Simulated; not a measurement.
## Ru: single-point calculation

Ru (P6₃/mmc, 2 atoms in the cell), computed with DFT, PBEsol, plane waves, PAW, no spin polarisation.

The structure derives from an entry of the Crystallography Open Database. Some settings of this run were made unusual or wrong on purpose. Figures and captions count atoms from 1; the log counts them from 0 in places.

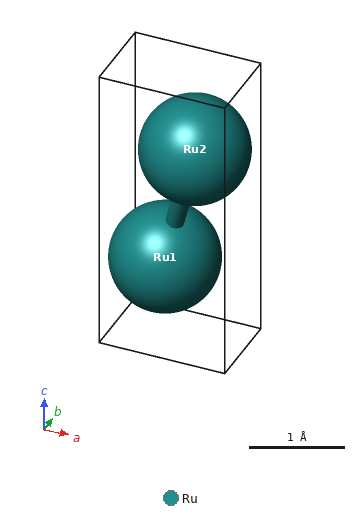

The structure as given in the input (ball-and-stick view of the cell of the calculation, seen slightly off an axis; atoms are numbered from 1 in the order of the input). Near neighbours in the crystal (not all of them lie inside the picture): Ru has 12 Ru at 1.78 to 1.79 Å.

## The input
```yaml
crystal:
  lattice:
    - [1.78853346, 0.0, 0.0]
    - [-0.89426673, 1.54891541, 0.0]
    - [0.0, 0.0, 2.90193605]
  atoms:
    - { symbol: Ru, position: [0.3333333333, 0.6666666667, 0.25] }
    - { symbol: Ru, position: [0.6666666667, 0.3333333333, 0.75] }
basis:
  ecutwfc: 420
kpoints:
  mp_grid: { grid: [24, 24, 14] }
hamiltonian:
  xc: pbesol
scf:
  occupations: { method: gaussian, width: 0.15 }
  max_iter: 80
output:
  forces: true
  eigenvalues: true
  stress: true
```

Run on 2 threads of AMD EPYC (Zen 3), 189 GiB of memory available, shared host.

Launched with:
```bash
dft run input.yaml --threads 2 --pin off --max-ram 5120MiB --backend cpu --events-out ev --progress --plain --runs-dir out
```

## Log
```
Engine: dft, x86_64-unknown-linux-gnu
Pseudopotentials: kind: paw
Pseudopotential: Ru, paw, valence charge 16, recommended cutoff 420 eV (normal), Ru.paw
Functional definition: PBEsol
  exchange = pbesol_x
  correlation = pbesol_c
Crystal: 2 atoms, lattice volume = 8.039 Å³
Basis set: ecut = 420 eV, 147 PW (Γ), exchange–correlation on 24×24×40 points (8 copies of the dense FFT grid, shifted against one another)
Bands: 20, of which v1, the nominal top of the filled ones, is band 16 counted from 1 (15 counted from 0)
Symmetry: 24 space group operations
Space group: P63/mmc (ITA 194), of the structure as read, at distance tolerance 2.0e-5 Å
k-points: 488 of 8064
Non-local potential: Ru, projectors of the file, l = 0: 3, l = 1: 2, l = 2: 2, l = 3: 1
PAW form: soft (Blöchl's): semilocal exchange-correlation on the pseudo side does not see the compensation charge
PAW frozen core: Ru, regenerated for the run's functional, and the local potential with it (the file was generated under x = pbe(κ = 0.804, μ = 0.2195149727645171), c = pbe(β = 0.06672455060314922))
PAW one-centre angular grid: Ru, 590 points (default); XC on 64 Gauss nodes
Initial density: superposition of atomic densities (neutral atoms: chi_scale 0, normalization atom), corrected by the library's trained network
Initial wavefunctions: pseudopotential atomic-orbital guess
Functional: x = pbesol(κ = 0.804, μ = 0.12345679012345678), c = pbesol(β = 0.046)
SCF iter   1: F=—  HF=-11519.656339 eV  |F-HF|=—  |Δ(HF+E_count)|=         —  Δρ=3.03e-1  dr2=1.65e0  ethr=1.77e-3  ⟨swp⟩=6.3  Hψ=119074  notcnv=0  defer=395
automatic band count: the SCF goes on with 24 bands, as 20 were too few: the levels above may hold too much charge
preconditioner: auto → none  [metal: Δε(μ)=0.012 eV  Ē_g=47.218 eV  σ=0.150 eV  W_gap=0.04  n_scr=2 (ndim 8)  ℏωp=69.3 eV  f_vac=0.000  D(μ)=0.60/eV (n_scr^D=2)  sad-step TF]
SCF iter   2: F=—  HF=-11520.626388 eV  |F-HF|=—  |Δ(HF+E_count)|=   9.70e-1  Δρ=1.81e-1  dr2=5.67e-1  ethr=1.77e-3  ⟨swp⟩=2.0  Hψ=25882  notcnv=0  defer=1459
SCF iter   3: F=—  HF=-11521.383950 eV  |F-HF|=—  |Δ(HF+E_count)|=   7.58e-1  Δρ=1.60e-2  dr2=4.64e-3  ethr=1.77e-3  ⟨swp⟩=2.9  Hψ=21946  notcnv=0  defer=1459
SCF iter   4: F=—  HF=-11521.372369 eV  |F-HF|=—  |Δ(HF+E_count)|=   1.16e-2  Δρ=3.74e-3  dr2=4.69e-4  ethr=1.45e-5  ⟨swp⟩=2.1  Hψ=18343  notcnv=0  defer=1458
SCF iter   5: F=—  HF=-11521.372145 eV  |F-HF|=—  |Δ(HF+E_count)|=   2.24e-4  Δρ=4.22e-4  dr2=3.61e-6  ethr=1.46e-6  ⟨swp⟩=2.1  Hψ=17831  notcnv=0  defer=1458
SCF iter   6: F=—  HF=-11521.372166 eV  |F-HF|=—  |Δ(HF+E_count)|=   2.05e-5  Δρ=6.08e-5  dr2=6.82e-8  ethr=3.13e-10  ⟨swp⟩=11.7  Hψ=81760  notcnv=0
SCF iter   7: F=-11521.372166 eV  HF=-11521.372166 eV  |F-HF|=1.48e-9  |Δ(HF+E_count)|=   1.20e-8  Δρ=9.20e-6  dr2=2.70e-9  ethr=2.13e-10  ⟨swp⟩=3.1  Hψ=44860  notcnv=0
SCF 1 converged in 7 iterations: F = -11521.372166 eV  dr2 = 2.70e-9
  greatest PAW one-centre occupation: 1.241 electrons in one spin orbital (limit 2), on the Ru atom at site 1 (counted from 0), in its partial waves of l = 1
SCF converged after 7 iterations
Free energy (F): -11521.372166 eV
Harris-Foulkes:  -11521.372166 eV  (|F-HF|=1.48e-9)
Internal energy: -11521.365745 eV  (E = F + TS)
E sigma→0 (E₀):  -11521.368955 eV
Entropy (-TS):   -0.006421 eV (-3.210 meV/atom)
Fermi energy:    87.977222 eV
--- Per-component energies (eV) ---
  E_band       = 1607.917624
  E_kinetic    = 1316.458788
  E_local      = 79.841428  (includes V_loc(G=0)·N_el)
  E_nonlocal   = 861.993959
  E_hartree    = 217.327182
  E_xc         = -430.739077
  E_vxc        = -546.068510  (∫ρ·V_xc dr)
  E_paw        = -6870.742529  (= ΣΔE_a)
  E_vpaw       = -538.960577  (= ΣTr[D̂ρ^β])
  E_aug_tail   = -0.000581  (compensation charges beyond the density's cutoff)
  E_ewald      = -6696.011507
  E_core_change = 0.506592  (= ΣΔE_core)
  E_smearing   = -0.006421  (= −TS)
  E_closure    = 0.000000  (closes the sum)
  Σ components = -11521.372166   (vs F -11521.372166, Δ=0.00e0)
--- Forces (eV/Å), atoms counted from 1 ---
  atom   1  Ru     0.00000000     0.00000000     0.00000000
  atom   2  Ru     0.00000000    -0.00000000     0.00000000
  max |Σ_I F_I| component: 7.40e-17 eV/Å
--- Stress (GPa, compression-positive) ---
     5375.742495       0.000000      -0.000000
       -0.000000    5375.742495       0.000000
       -0.000000       0.000000    5417.918717
  P = ⅓ Tr σ = 5389.8012 GPa (53898.012 kbar)
--- Band table (eV; the first three rows and the last of 488) ---
  k-point 0: bands = ["-4.7667", "4.6938", "20.6853", "41.4853", "41.4853", "44.8102", "44.8102", "45.1849", "65.6739", "71.1493", "71.3764", "71.3764", "75.1378", "75.1378", "78.1409", "78.1409", "82.9581", "88.2148", "88.2148", "92.7335", "94.1501", "97.2500", "97.2997", "115.9174"]
  k-point 1: bands = ["-4.6929", "4.4574", "21.0526", "41.5240", "41.5240", "44.7664", "44.7664", "44.8026", "65.7395", "71.1354", "71.2347", "71.2347", "74.9413", "74.9413", "78.5211", "78.5211", "83.1211", "88.4634", "88.4634", "91.8458", "95.5241", "95.6206", "98.9743", "114.7918"]
  k-point 2: bands = ["-4.4720", "3.8112", "22.0897", "41.6388", "41.6388", "43.7113", "44.6372", "44.6372", "65.9350", "70.9124", "70.9124", "71.0551", "74.4113", "74.4113", "79.5523", "79.5523", "83.5602", "89.1196", "89.1196", "91.1554", "93.8110", "98.0908", "100.4824", "112.5170"]
  k-point 487: bands = ["7.4987", "7.4987", "24.3430", "24.3430", "27.8381", "27.8381", "40.6112", "40.6112", "65.4961", "65.4961", "69.3792", "69.3792", "80.2216", "80.2216", "80.5907", "80.5907", "90.1420", "90.1420", "116.3160", "116.3160", "117.1254", "117.1254", "117.8345", "117.8345"]
```

## What the run reported

| quantity | value |
| --- | --- |
| outcome | converged |
| space group (tolerance 0.01 Å) | P6₃/mmc (194) |
| electrons treated | 32 |
| free energy | −11521.3722 eV |
| Fermi energy | 87.977 eV |
| gap on the k-point mesh | none (metallic) |
| pressure | 5389.80 GPa |
| largest force (length of the vector) | under 0.001 eV/Å |
| wall time | 18 s (CPU time 22 s) |
| peak memory | 0.39 GiB |

## Diagnosis

This input holds a deliberate fault: a lattice far too small (`crystal.lattice`). The atoms are squeezed together and the pressure is enormous. The run converged all the same; its numbers are those of the faulty input and shouldn't be used.
